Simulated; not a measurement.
## CeN (Fm-3m): a soft mode frozen in

Wanted: the energy along a soft mode of CeN (Fm-3m) and the structure at the end.

Method: DFT PBEsol+U, scalar-relativistic, plane waves, PAW.

The database entry behind the starting cell differs from later determinations by our own check (0.1 to 0.3 % short, probably kX units), so it need not match the best structure at ambient conditions.

In doubt: a part-filled 4f shell, where there is one, can sit in one of many states, so energies may not be the lowest and differences between runs may mislead; derivatives with an open 4f shell can jump between states, which bears on forces and vibrations.

### 1. Starting point

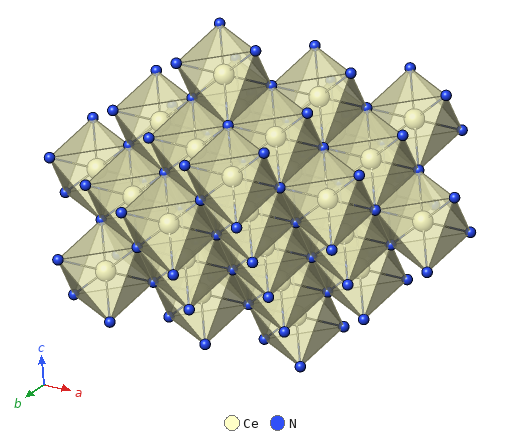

Start, viewed from a free direction; cerium light yellow, nitrogen blue. 2×2×1 cells are drawn. This picture shows the conventional cell, with its axes. Some periodic images of atoms are drawn too.

Coordinates:

```cif
data_structure
_symmetry_space_group_name_H-M 'Fm-3m'
_symmetry_Int_Tables_number 225
_cell_length_a 5.1829
_cell_length_b 5.1829
_cell_length_c 5.1829
_cell_angle_alpha 90.000
_cell_angle_beta 90.000
_cell_angle_gamma 90.000
_cell_volume 139.22
loop_
_atom_site_label
_atom_site_type_symbol
_atom_site_symmetry_multiplicity
_atom_site_Wyckoff_symbol
_atom_site_fract_x
_atom_site_fract_y
_atom_site_fract_z
_atom_site_occupancy
Ce1 Ce 4 a 0.00000 0.00000 0.00000 1
N1 N 4 b 0.50000 0.00000 0.00000 1
```

### 2. The dispersion

The cell comes from relaxations at this level that are not shown. Stability and thermal properties need the whole zone. Linear response on a 4×4×4 q mesh gives force constants as far as a supercell of that size would.

File input.yaml:

```yaml
crystal:
  lattice:
    - [0.0, 2.5914317827, 2.5914317827]
    - [2.5914317827, 0.0, 2.5914317827]
    - [2.5914317827, 2.5914317827, 0.0]
  atoms:
    - { symbol: Ce, position: [0.0, 0.0, 0.0], spin: 1.02 }
    - { symbol: "N", position: [0.5, 0.5, 0.5] }
kpoints:
  mp_grid: { grid: [16, 16, 16] }
hamiltonian:
  xc: pbesol
  hubbard: { sites: [{ species: Ce, l: f, u_eff: 5.0 }] }
scf:
  occupations: { method: gaussian, width: 0.15 }
  convergence: { dr2_threshold: 1.0e-10 }
output:
  eigenvalues: true
  populations: true
magnetization:
  spin_polarized: true
phonons:
  method: dfpt
  qmesh: [4, 4, 4]
  temperatures: { t_max: 1000, t_step: 50 }
  qpath:
    path:
      - [[0.0, 0.0, 0.0], [0.5, 0.0, 0.5], [0.625, 0.25, 0.625]]
      - [[0.375, 0.375, 0.75], [0.0, 0.0, 0.0], [0.5, 0.5, 0.5], [0.5, 0.25, 0.75], [0.5, 0.0, 0.5]]
    npoints: 10
```

The run is started by

```sh
$ dft run input.yaml --threads 4 --pin off --max-ram 14336MiB --backend cpu --events-out ev --progress --plain --runs-dir out
```

Numbers of over 12 decimals in the logs are rounded to 6 here.

The log of the run:

```text
Ce: projections on atomic orbitals take those of the free atom [Kr 4d10] 4f1 5s2 5p6 5d1 6s2, of charge +0.00 (hamiltonian.pseudopotentials.projection_atoms); the dataset's partial waves leave at most 1.4e-5 of an orbital's norm unspanned inside its sphere
N: projections on atomic orbitals take those of the free atom [He] 2s2 2p3, of charge +0.00 (hamiltonian.pseudopotentials.projection_atoms); the dataset's partial waves leave at most 9.3e-9 of an orbital's norm unspanned inside its sphere
band count auto-derived: 19, from the close of a first SCF at 14 (N_el = 17.0; filled up to band 9; 14 by the electrons, moments and atoms)
Engine: dft, aarch64-unknown-linux-gnu
Pseudopotentials: kind: paw
Pseudopotential: Ce, paw, valence charge 12, recommended cutoff 420 eV (normal), Ce.paw
Pseudopotential: N, paw, valence charge 5, recommended cutoff 420 eV (normal), N.paw
Functional definition: PBEsol
  exchange = pbesol_x
  correlation = pbesol_c
Crystal: 2 atoms, lattice volume = 34.806 Å³
Basis set: ecut = 420 eV, 701 PW (Γ), exchange–correlation on 50×50×50 points (8 copies of the dense FFT grid, shifted against one another)
Bands: 22, of which v1, the nominal top of the filled ones, is band 9 counted from 1 (8 counted from 0)
Symmetry: 48 space group operations
Space group: Fm-3m (ITA 225), of the structure as read, at distance tolerance 3.3e-5 Å
Magnetic group: BNS 225.116 (UNI 1618), of the structure as read, at distance tolerance 3.3e-5 Å
k-points: 145 of 4096
Non-local potential: Ce, projectors of the file, l = 0: 3, l = 1: 2, l = 2: 2, l = 3: 3
Non-local potential: N, projectors of the file, l = 0: 2, l = 1: 2, l = 2: 1
PAW form: soft (Blöchl's): semilocal exchange-correlation on the pseudo side does not see the compensation charge
PAW frozen core: Ce, regenerated for the run's functional, and the local potential with it (the file was generated under x = pbe(κ = 0.804, μ = 0.219515), c = pbe(β = 0.066725))
PAW frozen core: N, regenerated for the run's functional, and the local potential with it (the file was generated under x = pbe(κ = 0.804, μ = 0.219515), c = pbe(β = 0.066725))
PAW one-centre angular grid: Ce, 590 points (default); XC on 64 Gauss nodes
PAW one-centre angular grid: N, 110 points (default); XC on 64 Gauss nodes
Initial density: superposition of atomic densities (chi_scale 0.1, normalization cell, long waves kept (reshape's long-wave potential 0.00 eV rms))
Initial wavefunctions: pseudopotential atomic-orbital guess
Functional: x = pbesol(κ = 0.804, μ = 0.123457), c = pbesol(β = 0.046)
Initial density: handed on by an earlier stage of this run
SCF 1 converged in 9 iterations: F = -6865.084144 eV  dr2 = 2.14e-12
  greatest PAW one-centre occupation: 0.982 electrons in one spin orbital (limit 2), on the Ce atom at site 0 (counted from 0), in its partial waves of l = 0
Bands: 19, of which v1, the nominal top of the filled ones, is band 9 counted from 1 (8 counted from 0)
k-points: 349 of 4096 (irreducible under 8 space group operations, time reversal used)
Initial density: read from a saved state, or passed on in memory by an earlier SCF of this step, an earlier step, the calling program or the single point that the run made first
Stability of the state it starts from, as read at its close in the collinear treatment: not read negative (Ritz values of 1 − χ₀K, real part plus size of imaginary part, from 0.52 to 0.87, by its mixing steps under the symmetry group of the SCF that read it); nothing settles its magnetic order
Starting moments: Σ|m| = 1.02 μB on 1 of 2 sites; this step starts from the density that it was given
iter 1 solved again at ethr=9.42e-9 eV; its pass at ethr=3.10e-3 eV (dr2=1.60e-6 eV) is discarded
SCF iter   1: F=—  HF=-6865.084144 eV  |F-HF|=—  |Δ(HF+E_count)|=         —  Δρ=3.87e-7 (↑2.18e-7 ↓3.87e-7)  dr2=2.96e-11  dr2_m=2.15e-11  M=1.003 μB ∫|m|=1.099 μB  β_m=0.30  ethr=9.42e-9  ⟨swp⟩=3.9  Hψ=106815  notcnv=0
eigensolver tolerance schedule: the retry pair's looser diagonalisation over-reported the residual by 54076.74 of it (diagonalisation noise at 0.20 of the residual, at the tolerance the schedule requests for it); recorded, not acted on — ethr = c·dr2/N_el stays at c = 1.0e-1
preconditioner: auto → none  [metal: Δε(μ)=0.143 eV  Ē_g=13.628 eV  σ=0.150 eV  W_gap=0.47  n_scr=8 (ndim 8)  ℏωp=24.4 eV  f_vac=0.004  D(μ)=0.11/eV (n_scr^D=0)]
SCF iter   2: F=-6865.084144 eV  HF=-6865.084144 eV  |F-HF|=1.64e-11  |Δ(HF+E_count)|=  9.67e-10  Δρ=3.17e-7 (↑3.17e-7 ↓9.51e-8)  dr2=4.55e-11  dr2_m=1.03e-11  M=1.003 μB ∫|m|=1.099 μB  ethr=1.00e-12  ⟨swp⟩=9.4  Hψ=61740  notcnv=0
SCF 2 converged in 2 iterations: F = -6865.084144 eV  dr2 = 4.55e-11
Bands: 14, of which v1, the nominal top of the filled ones, is band 9 counted from 1 (8 counted from 0)
iter 1 solved again at ethr=5.34e-9 eV; its pass at ethr=3.10e-3 eV (dr2=9.07e-7 eV) is discarded
SCF iter   1: F=—  HF=-6865.084144 eV  |F-HF|=—  |Δ(HF+E_count)|=         —  Δρ=3.80e-7 (↑1.28e-7 ↓3.80e-7)  dr2=4.84e-11  dr2_m=1.63e-11  M=1.003 μB ∫|m|=1.099 μB  β_m=0.30  ethr=5.34e-9  ⟨swp⟩=4.1  Hψ=35804  notcnv=0
preconditioner: auto → none  [metal: Δε(μ)=0.143 eV  Ē_g=12.764 eV  σ=0.150 eV  W_gap=0.47  n_scr=8 (ndim 8)  ℏωp=24.4 eV  f_vac=0.004  D(μ)=0.11/eV (n_scr^D=0)]
SCF iter   2: F=—  HF=-6865.084144 eV  |F-HF|=—  |Δ(HF+E_count)|=   3.74e-8  Δρ=5.00e-7 (↑5.00e-7 ↓2.51e-7)  dr2=2.57e-10  dr2_m=6.84e-12  M=1.003 μB ∫|m|=1.099 μB  β_m=0.30  ethr=1.00e-12  ⟨swp⟩=4.5  Hψ=11434  notcnv=0
SCF iter   3: F=-6865.084144 eV  HF=-6865.084144 eV  |F-HF|=3.82e-11  |Δ(HF+E_count)|=  5.82e-11  Δρ=3.03e-7 (↑3.03e-7 ↓7.06e-8)  dr2=5.68e-11  dr2_m=6.12e-12  M=1.003 μB ∫|m|=1.099 μB  ethr=1.00e-12  ⟨swp⟩=1.0  Hψ=9972  notcnv=0
SCF 3, on 14 bands, converged in 3 iterations: F = -6865.084144 eV; the run's SCF on all bands comes behind
iter 1 solved again at ethr=9.28e-9 eV; its pass at ethr=3.10e-3 eV (dr2=1.58e-6 eV) is discarded
SCF iter   1: F=—  HF=-6865.084144 eV  |F-HF|=—  |Δ(HF+E_count)|=         —  Δρ=2.38e-7 (↑2.38e-7 ↓1.54e-7)  dr2=7.48e-12  dr2_m=1.06e-11  M=1.003 μB ∫|m|=1.099 μB  β_m=0.30  ethr=9.28e-9  ⟨swp⟩=3.9  Hψ=44336  notcnv=0
eigensolver tolerance schedule: the retry pair's looser diagonalisation over-reported the residual by 210675.22 of it (diagonalisation noise at 1.71 of the residual, at the tolerance the schedule requests for it); recorded, not acted on — ethr = c·dr2/N_el stays at c = 1.0e-1
SCF iter   2: F=-6865.084144 eV  HF=-6865.084144 eV  |F-HF|=7.28e-12  |Δ(HF+E_count)|=   2.91e-8  Δρ=2.08e-7 (↑2.08e-7 ↓4.49e-8)  dr2=1.73e-11  dr2_m=4.08e-12  M=1.003 μB ∫|m|=1.099 μB  ethr=1.00e-12  ⟨swp⟩=6.1  Hψ=17980  notcnv=0
SCF 4 converged in 2 iterations: F = -6865.084144 eV  dr2 = 1.73e-11
phonons: the bands overlap, so this run is a metal and interpolates without the dipole-dipole term. If the crystal is really an insulator or semiconductor, its LO-TO splitting is missing
DFPT response loops at Γ: preconditioner auto → Kerker (q_TF=auto, 2.421 Å⁻¹) (partly filled bands, converged f_vac=0.004); β = 1.00, the filter's whole step (`scf.mixing.beta` (0.30) is not read by the response loops under this deck's `scf.mixing.preconditioner`; to damp them name `kerker` or `kerker_dos`, under which they read `scf.mixing.beta`, and type it under 1.00, their step now; both keys bind the ground state too); Broyden in place of MSR1
NSCF: frozen V_eff on 145 k-points
NSCF: frozen V_eff on 1632 k-points
DFPT response loops at q = (0, 0, 0.25) (fractional): preconditioner auto → Kerker (q_TF=auto, 2.421 Å⁻¹) (partly filled bands, converged f_vac=0.004); β = 1.00, the filter's whole step (`scf.mixing.beta` (0.30) is not read by the response loops under this deck's `scf.mixing.preconditioner`; to damp them name `kerker` or `kerker_dos`, under which they read `scf.mixing.beta`, and type it under 1.00, their step now; both keys bind the ground state too); Anderson in place of MSR1
NSCF: frozen V_eff on 834 k-points
DFPT response loops at q = (0, 0, -0.5) (fractional): mixed as the last ones told, above
NSCF: frozen V_eff on 1296 k-points
DFPT response loops at q = (0, 0.25, 0.25) (fractional): mixed as the last ones told, above
NSCF: frozen V_eff on 4352 k-points
DFPT response loops at q = (0, 0.25, -0.5) (fractional): mixed as the last ones told, above
NSCF: frozen V_eff on 2320 k-points
DFPT response loops at q = (0, 0.25, -0.25) (fractional): mixed as the last ones told, above
NSCF: frozen V_eff on 698 k-points
DFPT response loops at q = (0, -0.5, -0.5) (fractional): mixed as the last ones told, above
NSCF: frozen V_eff on 1178 k-points
DFPT response loops at q = (0.25, -0.5, -0.25) (fractional): mixed as the last ones told, above
SCF converged after 2 iterations
Magnetization: 1.0027 μB (9.0014 up, 7.9986 down)
Absolute magnetization: 1.0819 μB (∫|ρ↑−ρ↓|, with the PAW one-centre terms)
Spin contamination: 0.0034 ħ² per cell (⟨S²⟩ above its minimum at these occupations)
Per-site moments (μB) at R_I (Å): [(0.927979, 1.068966), (-0.033792, 1.068966)]
Free energy (F): -6865.084144 eV
Harris-Foulkes:  -6865.084144 eV  (|F-HF|=1.64e-11)
Internal energy: -6865.082931 eV  (E = F + TS)
E sigma→0 (E₀):  -6865.083537 eV
Entropy (-TS):   -0.001214 eV (-0.607 meV/atom)
Fermi energy:    12.864573 eV
--- Per-component energies (eV) ---
  E_band       = 25.911873
  E_kinetic    = 499.224559
  E_local      = -471.549216  (includes V_loc(G=0)·N_el)
  E_nonlocal   = 7.153094
  E_hartree    = 150.470362
  E_xc         = -281.524054
  E_vxc        = -323.443935  (∫ρ·V_xc dr)
  E_hubbard    = 0.393096  (on-site DFT+U / exact-exchange correction)
  E_vhub       = -1.964756  (the Hubbard potential's part of the band-sum identity)
  E_paw        = -5511.469268  (= ΣΔE_a)
  E_vpaw       = 15.551390  (= ΣTr[D̂ρ^β])
  E_aug_tail   = 0.000085  (compensation charges beyond the density's cutoff)
  E_ewald      = -1258.035982
  E_core_change = 0.254394  (= ΣΔE_core)
  E_smearing   = -0.001214  (= −TS)
  E_closure    = 0.000000  (closes the sum)
  Σ components = -6865.084144   (vs F -6865.084144, Δ=0.00e0)
--- Band table (eV; the first three rows and the last of 698) ---
  k-point 0 ↑: bands = [... 5 lower, 11.8512, 12.5656, 12.5656, 12.5656, 15.4563, 15.4563, 15.4563, 16.6119, ... 6 higher]
  k-point 1 ↑: bands = [... 5 lower, 11.8549, 12.3765, 12.4509, 12.4509, 15.4929, 15.5360, 15.5360, 16.8215, ... 6 higher]
  k-point 2 ↑: bands = [... 5 lower, 11.7846, 12.0003, 12.1552, 12.1552, 15.5913, 15.7628, 15.7628, 17.3555, ... 6 higher]
  k-point 348 ↓: bands = [... 5 lower, 10.8735, 12.3460, 12.3460, 15.9756, 15.9756, 17.9049, 17.9049, 17.9996, ... 6 higher]
Occupation matrices written to <dir>
--- Phonons (Γ-DFPT): 2 representative perturbations + reference, on 349 of 4096 k-points (Σ response iterations 20) ---
  k mesh reduced under 8 symmetry operations, with k and −k counted as one. Each operation leaves every solved perturbation unchanged. A smaller set is not considered because the run has a Hubbard term
  ASR residual: 3.118e-4 → 0.000e0 eV/Å²; symmetrization residual: 5.353e-7 eV/Å²
  ASR residual per site (eV/Å²): 2.25e-5 3.12e-4
  Γ frequencies (cm⁻¹): -144.80 -144.80 -144.80 0.00 0.00 0.00
--- Phonons (arbitrary-q DFPT): 8 irreducible q on the 4×4×4 mesh ---
  q = [0.0000, 0.0000, 0.0000] (star 1, of the zone-centre solve; hermiticity 1.09e-6, symmetrization 6.01e-13): -144.80 -144.80 -144.80 -0.00 0.00 0.00
  q = [0.0000, 0.0000, 0.2500] (star 8, 2 solved perturbations in 2176 linear systems a pass and spin channel, the states on 816 of 4096 k-point pairs; hermiticity 2.13e-10, symmetrization 3.14e-13): 66.39 66.39 146.93 219.54 219.54 444.03
  q = [0.0000, 0.0000, -0.5000] (star 4, 2 solved perturbations in 1098 linear systems a pass and spin channel, the states on 417 of 4096 k-point pairs; hermiticity 2.26e-14, symmetrization 3.68e-13): 91.98 91.98 214.55 296.50 296.50 470.74
  q = [0.0000, 0.2500, 0.2500] (star 6, 4 solved perturbations in 1808 linear systems a pass and spin channel, the states on 648 of 4096 k-point pairs; hermiticity 8.22e-12, symmetrization 3.60e-14): 77.14 77.14 136.07 157.52 157.52 405.85
  q = [0.0000, 0.2500, -0.5000] (star 24, 4 solved perturbations in 6272 linear systems a pass and spin channel, the states on 2176 of 4096 k-point pairs; hermiticity 4.10e-10, symmetrization 1.41e-13): 102.34 123.20 175.83 240.67 273.22 383.52
  q = [0.0000, 0.2500, -0.2500] (star 12, 4 solved perturbations in 3336 linear systems a pass and spin channel, the states on 1160 of 4096 k-point pairs; hermiticity 1.68e-10, symmetrization 1.86e-13): 91.82 118.16 178.45 239.42 284.15 435.44
  q = [0.0000, -0.5000, -0.5000] (star 3, 4 solved perturbations in 970 linear systems a pass and spin channel, the states on 349 of 4096 k-point pairs; hermiticity 1.42e-11, symmetrization 1.15e-13): 98.54 98.54 135.39 160.18 160.18 259.41
  q = [0.2500, -0.5000, -0.2500] (star 6, 4 solved perturbations in 1749 linear systems a pass and spin channel, the states on 589 of 4096 k-point pairs; hermiticity 1.21e-11, symmetrization 3.34e-14): 138.67 138.67 142.70 248.26 248.26 341.02
  sum rule: each row above includes the acoustic sum rule's correction from the zone centre's row sums; it moved no ω² by more than (2.46 cm⁻¹)²
  mesh force constants: q→R imaginary residual 1.91e-18; ASR residual 3.118e-4 → 0.000e0 eV/Å²; symmetrization residual 1.066e-14 eV/Å²
  interpolated dispersion: 62 rows × 6 modes
  density of states and harmonic sums: on the 24×24×24 q-mesh, interpolated from the force constants of a 4×4×4 supercell (no non-analytic term)
  largest difference from the sums on the solved wave vectors: F 1.47e-2 eV, S 2.05e-5 and C_V 5.90e-6 eV/K
  zero-point energy: 0.076585 eV/cell   skipped modes (ω ≤ 0): 31, of them read as no rigid motion or as one in doubt: 28 (2.640e-2 modes/cell left out, lowest -144.80 cm⁻¹)   left out of the sums: 4.44e-3 of the cell's modes: C_V's classical limit lies that fraction below 3 k_B per atom; for a crystal, a wire or a layer, F and S can be off by more, and a phonons.interpolated_qmesh denser along its periods is the remedy for the sampling
--- Löwdin populations: 2 sites ---
  site symbol       q [e]    m [muB]
     0     Ce     11.3451     1.0400
     1      N      5.6229    -0.0391
  spilling = 0.001882 (of n_electrons = 17.000000)
```

Wall time 27 min (4 threads of Arm Neoverse V1, shared host); peak memory 10 GiB.

Numbers from this step:

| Quantity | Value |
| --- | --- |
| magnetization | 1.003 μB |
| absolute magnetization | 1.082 μB |
| site moments | 0.9280, -0.03379 μB |
| volume per atom | 17.40 Å³ |
| gap on the k-mesh | 0 eV |
| sum-rule residual before enforcement | 3.12e-4 eV/Å² |
| lowest frequency on the path | -144.8 cm⁻¹ |
| point group | m-3m |
| highest frequency on the path or at a solved wavevector | 485.5 cm⁻¹ |
| highest optical mode at the zone centre (no LO-TO term) | -144.8 cm⁻¹ |
| lowest optical zone-centre mode | -144.8 cm⁻¹ |
| lowest mode on the q mesh (acoustic modes at Γ apart) | -144.8 cm⁻¹ |

Frequencies (cm⁻¹) solved at each irreducible wavevector; negative means imaginary. Frequencies by wavevector, by row:

| q in reciprocal lattice units | star | mode 1 | mode 2 | mode 3 | mode 4 | mode 5 | mode 6 |
| --- | --- | --- | --- | --- | --- | --- | --- |
| 0 0 0 | 1 | -144.8 | -144.8 | -144.8 | 0 | 0 | 0 |
| 0 0 0.25 | 8 | 66.4 | 66.4 | 146.9 | 219.5 | 219.5 | 444 |
| 0 0 -0.5 | 4 | 92 | 92 | 214.6 | 296.5 | 296.5 | 470.7 |
| 0 0.25 0.25 | 6 | 77.1 | 77.1 | 136.1 | 157.5 | 157.5 | 405.9 |
| 0 0.25 -0.5 | 24 | 102.3 | 123.2 | 175.8 | 240.7 | 273.2 | 383.5 |
| 0 0.25 -0.25 | 12 | 91.8 | 118.2 | 178.4 | 239.4 | 284.1 | 435.4 |
| 0 -0.5 -0.5 | 3 | 98.5 | 98.5 | 135.4 | 160.2 | 160.2 | 259.4 |
| 0.25 -0.5 -0.25 | 6 | 138.7 | 138.7 | 142.7 | 248.3 | 248.3 | 341 |

Interpolated from a 4×4×4 q mesh. Phonon branches along the path, in cm⁻¹:

```csv
point,branch 1,branch 2,branch 3,branch 4,branch 5,branch 6
Γ,-145,-145,-145,0,0,0
X,98,98,135,160,160,259
U,111,142,159,240,255,334
jump to K,111,142,159,240,255,334
Γ,-145,-145,-145,0,0,0
L,92,92,215,296,296,471
W,139,139,143,248,248,341
X,98,98,135,160,160,259
```

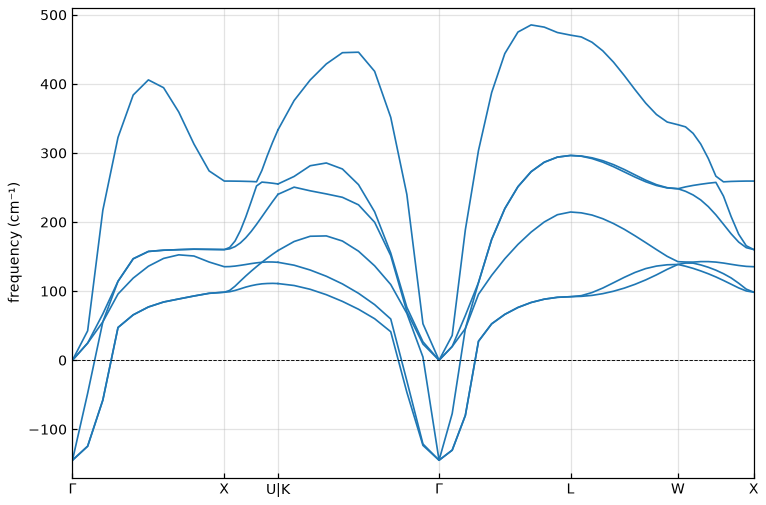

Phonon branches along the path.

Symmetry leaves 8 wavevectors to solve. The lowest mode among them, the acoustic zeros apart, lies at Γ and is imaginary, 144.8i cm⁻¹, so the energy falls along it.

### 3. The mode frozen in, largest atomic shift 0 Å

The mode followed lies at Γ with frequency 144.8i cm⁻¹ and is 3-fold degenerate, the softest among the wavevectors solved. At small amplitude the distorted cell has space group no. 107 by a symmetry search on the positions. The undistorted cell that holds it gives the zero of energy on the same k mesh.

input.yaml, the sections that differ from step 2:

```yaml
scf:
  occupations: { method: gaussian, width: 0.15 }
output:
  forces: true
  stress: true
  eigenvalues: true
  populations: true
# crystal, kpoints, hamiltonian, magnetization: as in step 2
# phonons: removed
```

The log of the run:

```text
[...]
band count auto-derived: 19 (N_el = 17.0; filled up to band 9; 14 by the electrons, moments and atoms)
[...]
Crystal: 2 atoms, lattice volume = 34.806 Å³
Basis set: ecut = 420 eV, 701 PW (Γ), exchange–correlation on 50×50×50 points (8 copies of the dense FFT grid, shifted against one another)
[...]
k-point 144 ↓: bands = [... 5 lower, 10.8734, 12.3460, 12.3460, 15.9756, 15.9756, 17.9048, 17.9048, 17.9995, ... 9 higher]
Occupation matrices written to <dir>
--- Löwdin populations: 2 sites ---
  site symbol       q [e]    m [muB]
     0     Ce     11.3451     1.0400
     1      N      5.6229    -0.0392
  spilling = 0.001882 (of n_electrons = 17.000000)
[key lines of the parts left out:]
SCF converged after 15 iterations (7 of them in the search for the orbital order of the open f shells)
Magnetization: 1.0027 μB (9.0014 up, 7.9986 down)
Free energy (F): -6865.084144 eV
Fermi energy:    12.864570 eV
P = ⅓ Tr σ = -0.0092 GPa (-0.092 kbar)
```

The job ended after 25 s (4 threads; peak memory 0.67 GiB).

Numbers from this step:

```
site moments                     : 0.9280, -0.03382 μB
pressure                         : -0.009231 GPa
energy from the undistorted cell : 0 meV/atom
```

The cell carries a net spin moment of 1.00 μB and an absolute one of 1.08 μB.

[end of part 1 of 3]

[Logs are printed without paths, hosts, clocks, repeated set-up lines and the standing remarks that a program may print on its own settings, such as how far it seeks lower states.]

[Hosts, paths, dates, database ids (printed as entryN), source tags and the programs' standing remarks are cut or masked in the printed files.]
